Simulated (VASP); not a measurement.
# Core-hole spectrum of Ac2O3, part 2 of 3

Wanted: the near-edge structure of Ac2O3. The cell has space group P-3m1. The start is a cell from a database of measured crystal structures.

VASP 6.6.1, plane waves and PAW; the level of theory is named at each step.

So far: Starting point; Supercell without a hole.

The database entry behind the starting cell is an old determination (1949), so it need not match the best structure at ambient conditions.

## 3. K edge, Wyckoff site O d, full hole

This step: supercell core-hole method, LDA, full hole; plane waves and PAW (O, Ac, O) (VASP 6.6.1).

One core electron is taken from the first atom, which POSCAR lists as a species of its own, and NELECT stays that of the neutral valence shell, so the cell is charged against a background. NBANDS covers the range above the edge. The first density still holds the charge taken from the core, which is what the BRMIX lines of the log report.

Contents of INCAR:

```
SYSTEM = Ac2O3
PREC = Accurate
ENCUT = 400
EDIFF = 1E-06
NELM = 100
ISMEAR = 0
SIGMA = 0.05
LREAL = .FALSE.
ALGO = Normal
GGA = CA
NBANDS = 288
LASPH = .TRUE.
LWAVE = .FALSE.
LCHARG = .FALSE.
KPAR = 2
ICORELEVEL = 2
CLNT = 1
CLN = 1
CLL = 0
CLZ = 1
CH_LSPEC = .TRUE.
CH_NEDOS = 1500
CH_SIGMA = 0.5
NELECT = 160
```

Contents of POSCAR:

```
Ac2O3
1.0
    8.1600000000      0.0000000000      0.0000000000
   -4.0800000000      7.0667672948      0.0000000000
    0.0000000000      0.0000000000      6.3000000000
O Ac O
1 8 11
Direct
    0.3333333334      0.1666666666      0.3700000000
    0.3333333334      0.1666666666      0.7650000000
    0.3333333334      0.6666666666      0.7650000000
    0.8333333333      0.1666666666      0.7650000000
    0.8333333334      0.6666666666      0.7650000000
    0.1666666666      0.3333333334      0.2350000000
    0.1666666667      0.8333333334      0.2350000000
    0.6666666666      0.3333333334      0.2350000000
    0.6666666666      0.8333333334      0.2350000000
    0.3333333334      0.6666666666      0.3700000000
    0.8333333333      0.1666666666      0.3700000000
    0.8333333334      0.6666666666      0.3700000000
    0.1666666666      0.3333333334      0.6300000000
    0.1666666667      0.8333333334      0.6300000000
    0.6666666666      0.3333333334      0.6300000000
    0.6666666666      0.8333333334      0.6300000000
    0.0000000000      0.0000000000      0.0000000000
    0.0000000000      0.5000000000      0.0000000000
    0.5000000000      0.0000000000      0.0000000000
    0.5000000000      0.5000000000      0.0000000000
```

Contents of KPOINTS:

```
Automatic mesh
0
Gamma
3 3 3
0 0 0
```

The projector-augmented-wave data sets are O, Ac and O (PBE family, release 64).

Started as:

```sh
$ mpirun -np 8 vasp_std
```

Output:

```text
[banner, memory and clock lines left out]
running    8 mpi-ranks, on    1 nodes
 distrk:  each k-point on    4 cores,    2 groups
 distr:  one band on    1 cores,    4 groups

 POSCAR found type information on POSCAR O AcO
 POSCAR found :  3 types and      20 ions
|                                                                             |
|           W    W    AA    RRRRR   N    N  II  N    N   GGGG   !!!           |
|           W    W   A  A   R    R  NN   N  II  NN   N  G    G  !!!           |
|           W    W  A    A  R    R  N N  N  II  N N  N  G       !!!           |
|           W WW W  AAAAAA  RRRRR   N  N N  II  N  N N  G  GGG   !            |
|           WW  WW  A    A  R   R   N   NN  II  N   NN  G    G                |
|           W    W  A    A  R    R  N    N  II  N    N   GGGG   !!!           |
|                                                                             |
|     For optimal performance we recommend to set                             |
|       NCORE = 2 up to number-of-cores-per-socket                            |
|     NCORE specifies how many cores store one orbital (NPAR=cpu/NCORE).      |
|     This setting can greatly improve the performance of VASP for DFT.       |
|     The default, NCORE=1 might be grossly inefficient on modern             |
|     multi-core architectures or massively parallel machines. Do your        |
|     Unfortunately you need to use the default for GW and RPA                |
|     calculations (for HF NCORE is supported but not extensively tested      |
|     yet).                                                                   |
|                                                                             |

 [... a notice as in an earlier step ...]

 [... a notice as in an earlier step ...]

 LDA part: xc-table for (Slater(with rela. corr.)+CA(PZ))
 , standard interpolation
 POSCAR, INCAR and KPOINTS ok, starting setup
 FFT: planning ... GRIDC
 FFT: planning ... GRID_SOFT
 FFT: planning ... GRID
 WAVECAR not read
 entering main loop
       N       E                     dE             d eps       ncg     rms          rms(c)
DAV:   1     0.116292345279E+04    0.11629E+04   -0.42164E+04  4032   0.437E+02
DAV:   2    -0.186805517281E+03   -0.13497E+04   -0.11714E+04  4032   0.162E+02
DAV:   3    -0.342636496177E+03   -0.15583E+03   -0.14682E+03  4480   0.599E+01
DAV:   4    -0.356417490401E+03   -0.13781E+02   -0.13440E+02  5944   0.129E+01
DAV:   5    -0.356701196055E+03   -0.28371E+00   -0.28292E+00  5584   0.220E+00BRMIX: very serious problems
 the old and the new charge density differ
 old charge density:   161.00000 new  159.99999
BRMIX: very serious problems
 the old and the new charge density differ
 old charge density:   161.00000 new  159.99999
    0.550E+01
DAV:   6    -0.323805263769E+03    0.32896E+02   -0.31624E+01  5760   0.138E+01    0.448E+01
DAV:   7    -0.322559951217E+03    0.12453E+01   -0.84573E+00  4728   0.467E+00    0.236E+01
DAV:   8    -0.322062734857E+03    0.49722E+00   -0.97443E-01  4800   0.172E+00    0.737E+00
DAV:   9    -0.322028907368E+03    0.33827E-01   -0.13157E-01  5112   0.817E-01    0.623E-01
DAV:  10    -0.322027870991E+03    0.10364E-02   -0.27031E-02  4728   0.276E-01    0.447E-01
DAV:  11    -0.322027937054E+03   -0.66063E-04   -0.39448E-03  5512   0.109E-01    0.132E-01
DAV:  12    -0.322027758087E+03    0.17897E-03   -0.30268E-04  4968   0.464E-02    0.339E-02
DAV:  13    -0.322027779424E+03   -0.21337E-04   -0.10394E-04  5112   0.164E-02    0.104E-02
DAV:  14    -0.322027782941E+03   -0.35166E-05   -0.79654E-06  4864   0.446E-03    0.633E-03
DAV:  15    -0.322027783645E+03   -0.70488E-06   -0.10190E-06  4016   0.156E-03
   1 F= -.32202778E+03 E0= -.32202778E+03  d E =-.152561E-22
 Starting Core_Hole_Spec
 Ending Core_Hole_Spec
```

Elapsed: 2.9 min, on 8 MPI ranks of AMD EPYC 7R43, shared host; peak memory 1.7 GiB.

From OUTCAR (step 3):

```text
NELECT = 160

 ion  position               nearest neighbor table
   1  0.333  0.167  0.370-   2 2.49   7 2.50   8 2.50   6 2.50
   2  0.333  0.167  0.765-   1 2.49  14 2.50  15 2.50  13 2.50  19 2.78  20 2.78  17 2.78
   3  0.333  0.667  0.765-  10 2.49  13 2.50  16 2.50  14 2.50  20 2.78  19 2.78  18 2.78
   4  0.833  0.167  0.765-  11 2.49  16 2.50  13 2.50  15 2.50  19 2.78  17 2.78  18 2.78
   5  0.833  0.667  0.765-  12 2.49  15 2.50  14 2.50  16 2.50  18 2.78  17 2.78  20 2.78
   6  0.167  0.333  0.235-  13 2.49  10 2.50  11 2.50   1 2.50  18 2.78  17 2.78  20 2.78
   7  0.167  0.833  0.235-  14 2.49   1 2.50  12 2.50  10 2.50  19 2.78  17 2.78  18 2.78
   8  0.667  0.333  0.235-  15 2.49  12 2.50   1 2.50  11 2.50  20 2.78  19 2.78  18 2.78
   9  0.667  0.833  0.235-  16 2.49  11 2.50  10 2.50  12 2.50  19 2.78  20 2.78  17 2.78
  10  0.333  0.667  0.370-   3 2.49   6 2.50   9 2.50   7 2.50
  11  0.833  0.167  0.370-   4 2.49   9 2.50   6 2.50   8 2.50
  12  0.833  0.667  0.370-   5 2.49   8 2.50   7 2.50   9 2.50
  13  0.167  0.333  0.630-   6 2.49   3 2.50   4 2.50   2 2.50
  14  0.167  0.833  0.630-   7 2.49   2 2.50   5 2.50   3 2.50
  15  0.667  0.333  0.630-   8 2.49   5 2.50   2 2.50   4 2.50
  16  0.667  0.833  0.630-   9 2.49   4 2.50   3 2.50   5 2.50
  17  0.000  0.000  0.000-   4 2.78   7 2.78   6 2.78   5 2.78   2 2.78   9 2.78
  18  0.000  0.500  0.000-   5 2.78   6 2.78   4 2.78   7 2.78   3 2.78   8 2.78
  19  0.500  0.000  0.000-   2 2.78   9 2.78   7 2.78   4 2.78   8 2.78   3 2.78
  20  0.500  0.500  0.000-   3 2.78   8 2.78   2 2.78   9 2.78   5 2.78   6 2.78

 Found      7 irreducible k-points:

   k-points           NKPTS =      7   k-points in BZ     NKDIM =      7   number of bands    NBANDS=    288

 the core state eigenenergies are
   1-  1s   -566.3128
   2-  1s-107045.2176  2s -19746.3478  2p -16569.1684  3s  -4914.1408  3p  -4025.0114
       3d  -3217.0420  4s  -1211.1394  4p   -920.5049  4d   -615.5067  4f   -287.3556
       5s   -249.3021  5p   -161.7058  5d    -66.8249
   3-  1s-107044.7176  2s -19745.8446  2p -16568.6655  3s  -4913.6358  3p  -4024.5063
       3d  -3216.5370  4s  -1210.6317  4p   -919.9969  4d   -614.9984  4f   -286.8473
       5s   -248.7896  5p   -161.1922  5d    -66.3091
   4-  1s-107044.7176  2s -19745.8446  2p -16568.6655  3s  -4913.6358  3p  -4024.5063
       3d  -3216.5370  4s  -1210.6317  4p   -919.9969  4d   -614.9984  4f   -286.8473
       5s   -248.7896  5p   -161.1922  5d    -66.3091
   5-  1s-107044.7176  2s -19745.8446  2p -16568.6655  3s  -4913.6358  3p  -4024.5063
       3d  -3216.5370  4s  -1210.6317  4p   -919.9969  4d   -614.9984  4f   -286.8473
       5s   -248.7896  5p   -161.1922  5d    -66.3091
   6-  1s-107045.2587  2s -19746.3860  2p -16569.2068  3s  -4914.1760  3p  -4025.0465
       3d  -3217.0774  4s  -1211.1700  4p   -920.5350  4d   -615.5364  4f   -287.3853
       5s   -249.3245  5p   -161.7262  5d    -66.8414
   7-  1s-107045.2587  2s -19746.3860  2p -16569.2068  3s  -4914.1760  3p  -4025.0465
       3d  -3217.0774  4s  -1211.1700  4p   -920.5350  4d   -615.5364  4f   -287.3853
       5s   -249.3245  5p   -161.7262  5d    -66.8414
   8-  1s-107045.2587  2s -19746.3860  2p -16569.2068  3s  -4914.1760  3p  -4025.0465
       3d  -3217.0774  4s  -1211.1700  4p   -920.5350  4d   -615.5364  4f   -287.3853
       5s   -249.3245  5p   -161.7262  5d    -66.8414
   9-  1s-107044.6711  2s -19745.7979  2p -16568.6188  3s  -4913.5891  3p  -4024.4597
       3d  -3216.4903  4s  -1210.5854  4p   -919.9506  4d   -614.9521  4f   -286.8010
       5s   -248.7436  5p   -161.1463  5d    -66.2635
  10-  1s   -499.1149
  11-  1s   -499.1149
  12-  1s   -499.1149
  13-  1s   -499.2529
  14-  1s   -499.2529
  15-  1s   -499.2529
  16-  1s   -498.9566
  17-  1s   -499.5507
  18-  1s   -499.5319
  19-  1s   -499.5507
  20-  1s   -499.5507

 E-fermi :   4.9166

 k-point     1 :       0.0000    0.0000    0.0000
  band No.  band energies     occupation
    ...
     76       4.2329      2.00000
     77       4.2619      2.00000
     78       4.3613      2.00000
     79       4.3613      2.00000
     80       4.3815      2.00000
     81       7.7612      0.00000
     82       7.8693      0.00000
     83       7.8693      0.00000
     84       8.0106      0.00000
     85       9.0846      0.00000
    ...

 k-point     2 :       0.3333   -0.0000    0.0000
  band No.  band energies     occupation
    ...
     76       4.1287      2.00000
     77       4.2271      2.00000
     78       4.2397      2.00000
     79       4.3412      2.00000
     80       4.4393      2.00000
     81       8.0417      0.00000
     82       8.1573      0.00000
     83       8.1645      0.00000
     84       8.7339      0.00000
     85       8.8678      0.00000
    ...

  Total      -33.4645866    -33.4645866    -33.6073902      0.0000000      0.0000000      0.0000000
  in kB     -147.5857913   -147.5857913   -148.2155848      0.0000000      0.0000000      0.0000000
  external PRESSURE =    -147.7957225 kB  Pullay stress =       0.0000000 kB

 POSITION                                       TOTAL-FORCE (eV/Angst)
 -----------------------------------------------------------------------------------
      2.04000      1.17779      2.33100        -0.000000     -0.000000     -0.444954
      2.04000      1.17779      4.81950        -0.000000      0.000000     -0.416343
      0.00000      4.71118      4.81950         0.144591      0.083479     -1.789710
      6.12000      1.17779      4.81950        -0.000000     -0.166959     -1.789710
      4.08000      4.71118      4.81950        -0.144591      0.083479     -1.789710
     -0.00000      2.35559      1.48050        -1.584587      0.914862      1.372361
     -2.04000      5.88897      1.48050        -0.000000     -1.829724      1.372361
      4.08000      2.35559      1.48050         1.584587      0.914862      1.372361
      2.04000      5.88897      1.48050        -0.000000     -0.000000      1.799653
      0.00000      4.71118      2.33100        -0.235061     -0.135713     -1.070069
      6.12000      1.17779      2.33100        -0.000000      0.271425     -1.070069
      4.08000      4.71118      2.33100         0.235061     -0.135713     -1.070069
     -0.00000      2.35559      3.96900         0.588724     -0.339900      0.488166
     -2.04000      5.88897      3.96900        -0.000000      0.679800      0.488166
      4.08000      2.35559      3.96900        -0.588724     -0.339900      0.488166
      2.04000      5.88897      3.96900        -0.000000     -0.000000      0.932451
      0.00000      0.00000      0.00000         0.490405      0.283135      0.246088
     -2.04000      3.53338      0.00000        -0.000000     -0.000000      0.388680
      4.08000      0.00000      0.00000        -0.490405      0.283135      0.246088
      2.04000      3.53338      0.00000        -0.000000     -0.566271      0.246088
 -----------------------------------------------------------------------------------
    total drift:                                0.000013     -0.000008      0.000096

  FREE ENERGIE OF THE ION-ELECTRON SYSTEM (eV)
  ---------------------------------------------------
  free  energy   TOTEN  =      -322.0277836455 eV

  energy  without entropy=     -322.0277836455  energy(sigma->0) =     -322.02778365

[... 7 parts as in an earlier step ...]

[... 4 further parts left out ...]
```

Numbers from this step:

| Item | Value |
| --- | --- |
| free energy (TOTEN) | -322.0278 eV |
| Fermi energy | 4.917 eV |

The imaginary dielectric function times 10^5 has structure finer than the step of the table below, so its rows give means over 2.5 eV, whole bins alone (the curve runs from 516 to 560 eV). Peaks (eV: height): xx 523.58: 6.37, 529.09: 15.9, 541.30: 6.39; zz 523.16: 12.0, 527.31: 10.5, 529.43: 15.9, 542.40: 5.42, 548.59: 5.67.

Smoothed further by a Gaussian, to a width of roughly 1 to 1.2 eV in all; heights scale with one over the cell volume; the energy axis is the program's own, and the fall at its high end is where NBANDS ends. Table of imaginary dielectric function times 10^5 by photon energy; means over each step:

| photon energy (eV) | xx | zz |
| --- | --- | --- |
| 517.5 | 0.0240 | 0.00124 |
| 520.0 | 0.115 | 0.00825 |
| 522.5 | 2.73 | 6.07 |
| 525.0 | 5.25 | 4.25 |
| 527.5 | 11.5 | 8.28 |
| 530.0 | 8.65 | 9.80 |
| 532.5 | 2.90 | 3.89 |
| 535.0 | 3.47 | 3.76 |
| 537.5 | 3.28 | 3.94 |
| 540.0 | 5.21 | 3.29 |
| 542.5 | 4.27 | 4.69 |
| 545.0 | 2.41 | 2.51 |
| 547.5 | 3.02 | 4.57 |
| 550.0 | 1.55 | 1.94 |
| 552.5 | 0.00144 | 6.0e-4 |

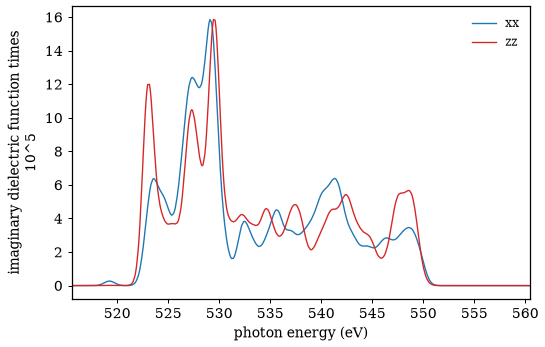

Imaginary dielectric function times 10^5, plotted against photon energy.

The smoothed xx curve reaches a tenth of its top at about 522 eV.

(Continued in part 3 of 3.)

[Lines on the potential files, build, host, timing and source positions are cut from VASP's logs without a mark.]

[Logs are printed without paths, hosts, clocks, repeated set-up lines and the standing remarks that a program may print on its own settings, such as how far it seeks lower states.]

[Hosts, paths, dates, database ids (printed as entryN), source tags and the programs' standing remarks are cut or masked in the printed files.]
